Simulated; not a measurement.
## Run report: SiCl₂F₂, single-point calculation

- system: SiCl₂F₂
- method: RKS CAM-B3LYP-d4/STO-3G

Some settings of this run were made unusual or wrong on purpose. The geometry was changed on purpose from one at this level: PBE0-D4/def2-SVP. Figures and captions count atoms from 1; the log counts them from 0 in places.

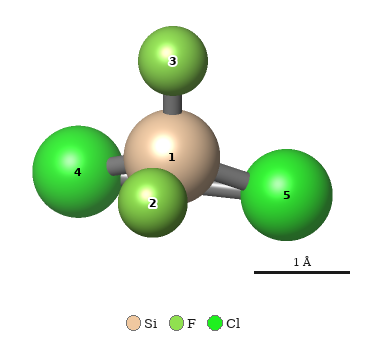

*The input geometry (ball-and-stick view, seen at an oblique angle; atoms are numbered from 1 in the order of the input).*

Input:
```yaml
crystal:
  periodic: [false, false, false]
  atoms:
    - {symbol: Si, position_ang: [0.035772, -0.000174, 0.024922]}
    - {symbol: F, position_ang: [0.066713, -0.008775, 0.944479]}
    - {symbol: F, position_ang: [1.056839, 0.003999, -0.273483]}
    - {symbol: Cl, position_ang: [-0.500985, 1.125339, -0.338969]}
    - {symbol: Cl, position_ang: [-0.580803, -1.119593, -0.356955]}
basis:
  gaussian: {orbitals: STO-3G}
hamiltonian: {xc: {name: CAM-B3LYP}, dispersion: d4}
output: {forces: true}
```

Hardware: 4 threads of Arm Neoverse V2, 23 GiB of memory available, shared host.

Launched with:
```bash
dft run in.yaml --threads 4 --pin off --events-out ev --progress --plain --max-ram 3916MiB
```

Log:
```
Functional definition: CAM-B3LYP
  name "CAM-B3LYP"
  cite "Yanai, Tew & Handy, Chem. Phys. Lett. 393, 51 (2004) doi:10.1016/j.cplett.2004.06.011"
  cite "Iikura, Tsuneda, Yanai & Hirao, J. Chem. Phys. 115, 3540 (2001) doi:10.1063/1.1383587"
  cite "Becke, Phys. Rev. A 38, 3098 (1988) doi:10.1103/PhysRevA.38.3098"
  cite "Lee, Yang & Parr, Phys. Rev. B 37, 785 (1988) doi:10.1103/PhysRevB.37.785"
  cite "Vosko, Wilk & Nusair, Can. J. Phys. 58, 1200 (1980) doi:10.1139/p80-159"
  parameter alpha = 0.19
  parameter beta = 0.46
  parameter omega = 0.33/bohr
  parameter ac = 0.81
  # Exact exchange under (alpha + beta erf(omega r))/r, Becke's under what is left of 1/r.
  exchange = (1 - alpha - beta)*b88_x + beta*b88_x_sr(omega) + alpha*exact_x + beta*exact_x_lr(omega)
  correlation = (1 - ac)*vwn5_c + ac*lyp_c
458 factors; integrals over basis functions are off by at most 2.5e-5 eV
164 factors; integrals over basis functions are off by at most 4.3e-7 eV
mean field evaluation 1: about -37800.4196 eV, gradient 2.4e1 eV
mean field evaluation 2: about -37802.0431 eV, gradient 2.8e0 eV
mean field evaluation 4: about -37802.0595 eV, gradient 7.5e-2 eV
mean field evaluation 8: about -37802.0631 eV, gradient 2.9e-4 eV
mean field -37802.06310395 eV, -1389.2001959117 hartree, gradient 6.0e-5 eV, S^2 0.000000; 0 other end points of the search recorded, 0 dependent functions left out
the calculation of the forces begins
reference -37802.06316249 eV, -1389.2001980627 hartree; 33, 33 occupied and 4, 4 virtual orbitals, 458 factors
Total energy: -37802.21738702 eV, -1389.2058657097 hartree
Atom 0 at     0.035772    -0.000174     0.024922 Å, force   -15.729807   -11.599293  -156.705989 eV/Å
Atom 1 at     0.066713    -0.008775     0.944479 Å, force     8.938259    -3.312428   264.080187 eV/Å
Atom 2 at     1.056839     0.003999    -0.273483 Å, force   110.622116    -1.437755   -35.072695 eV/Å
Atom 3 at    -0.500985     1.125339    -0.338969 Å, force   -53.279486   108.459868   -38.053548 eV/Å
Atom 4 at    -0.580803    -1.119593    -0.356955 Å, force   -50.551082   -92.110393   -34.247954 eV/Å
Dipole moment:     0.207701    -0.021337     0.117524 e Å
```

What the run reported:

| quantity | value |
| --- | --- |
| outcome | converged |
| total energy | −37802.2174 eV |
| mean-field energy | −37802.0632 eV |
| dispersion energy | −0.1542 eV |
| SCF solution under orbital rotations | stable |
| largest force (length of the vector) | 264.252 eV/Å |
| dipole moment | 1.15 D |
| peak memory | 0.13 GiB |

The input was spoiled on purpose: squeeze. The run converged all the same; its numbers are those of the faulty input and shouldn't be used.

Cost: the run behind this (5 atoms in its input) took 0.5 s (wall time) on 4 threads of Arm Neoverse V2. The machine was shared, and the program was a development build.
